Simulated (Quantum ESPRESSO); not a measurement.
# How the atoms of Si vibrate

Si, hexagonal, space group P6₃/mmc (No. 194), a = 3.796 Å and c = 6.279 Å. Drawn are two of the zone-centre modes. The arrows give direction and relative size of each atom's displacement. Modes computed with LDA in Quantum ESPRESSO by linear response on a 3 × 3 × 1 mesh of wavevectors (a plane-wave cutoff of 327 eV and 9 × 9 × 6 k-points), at the computed lattice constants.

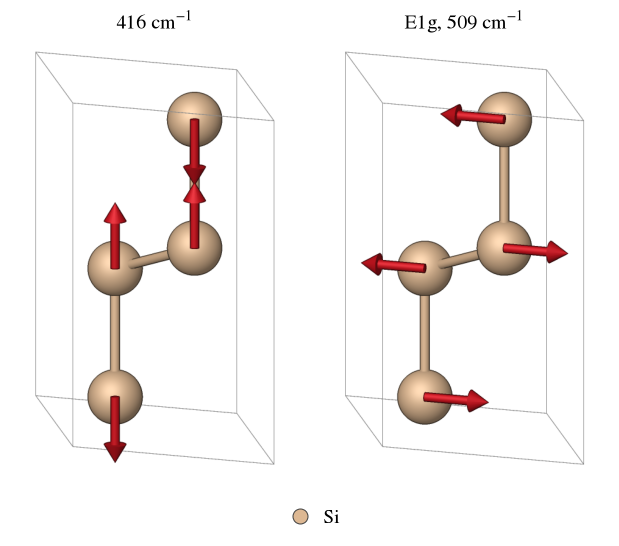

The mode at 416 cm⁻¹. The E1g mode at 509 cm⁻¹ is twofold, so the motion can also point elsewhere.

Si normally takes another structure (Fd3̄m).

The underlying crystal structure is not the ambient form of Si, or its cell was measured under non-ambient conditions.

Measured cost of this study's runs, whether or not they are used above (LDA, Si, 4 atoms, k-mesh 9×9×6, cutoff 24 Ry), all on 4 MPI ranks of Arm Neoverse V2, shared host:

| program | run | q-mesh | wall time |
| --- | --- | --- | --- |
| Quantum ESPRESSO's pw.x | SCF | – | 3.4 s |
| Quantum ESPRESSO's ph.x | phonons by linear response | 3×3×1 | 7.2 min |

Each time is that of one step. Some steps read the files of earlier runs, which need not all be listed here.

[This study's Quantum ESPRESSO runs used version 7.5.]
